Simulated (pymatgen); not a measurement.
# What a change of the lattice constants does to the lines of RuBr₃

RuBr₃ in the hexagonal space group P6₃/mcm, a = 6.487 Å and c = 5.859 Å. Kinematic patterns for Cu Kα radiation (1.5418 Å), computed for this cell and for copies with all axes scaled by −2.0 % and +0.5 %.

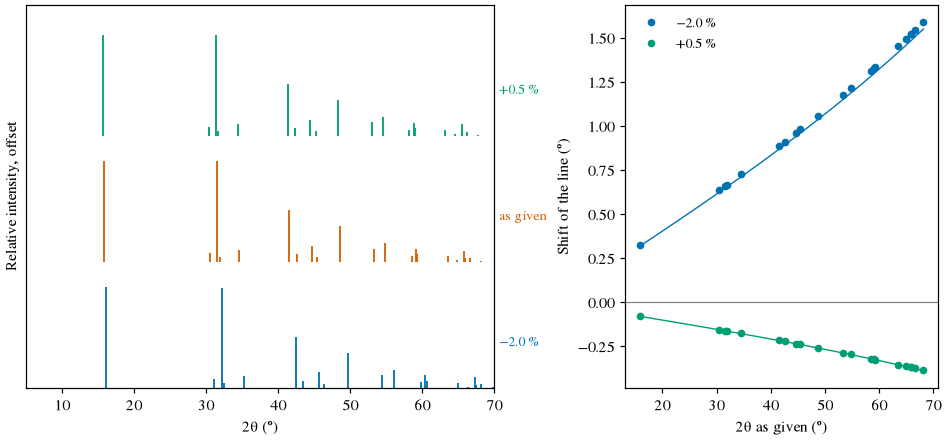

When every axis shrinks by 2.0 %, (100) at 15.77° moves by 0.32° and (312) at 68.16° by 1.59°. Differentiating Bragg's law gives Δ(2θ) = −2 tan θ · Δd/d (the curves on the right), so the same strain shifts lines at high angles most. That's why lattice constants are best taken from them.

Wall times of the underlying runs (pymatgen, X-ray powder pattern, RuBr3): 3 runs, 1.2 to 1.3 s each, on 1 thread of Arm Neoverse V2, shared host.
